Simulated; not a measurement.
# Energy along a hop: V_O in Mg₂TiO₄

An O vacancy in Mg₂TiO₄ (Imma), in a supercell of 56 atoms with charge +2. A path for an O atom between two relaxed sites was found by the nudged elastic band method with five images, the highest of which climbs to the saddle (PBEsol). Points are images; the line only guides the eye.

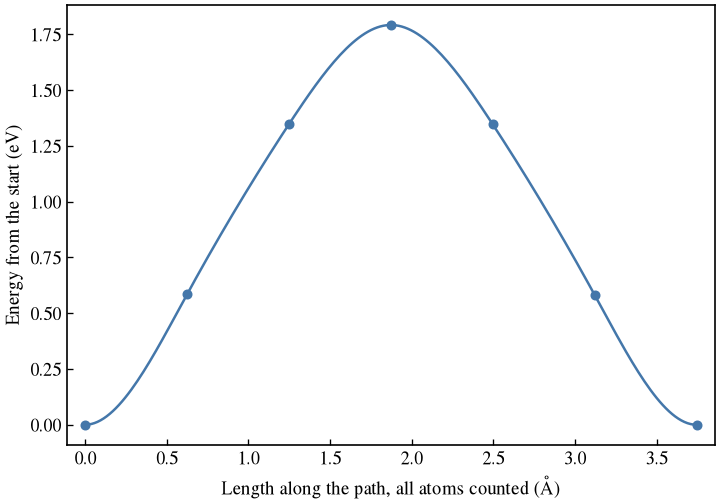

The barrier is 1.79 eV, the same both ways to within 0.01 eV. At the highest image the moving O atom is 1.78 Å from its nearest neighbour, a Ti atom, against 1.97 Å at the start. With an assumed attempt frequency of 10¹³ per second, that means about 0.0088 hops per second at 600 K. Charged cells stand in a uniform background. The host's structure is taken as given; whether Mg₂TiO₄ has it at room conditions isn't tested.

Unless a measurement is named, the values are calculated.

The run (nudged elastic band, PBEsol, Mg16Ti8O31, 55 atoms, charge +2, k-mesh 1×1×1, cutoff 420 eV) took 4.2 min on 4 threads of Intel Xeon 6975P-C (Granite Rapids), shared host.
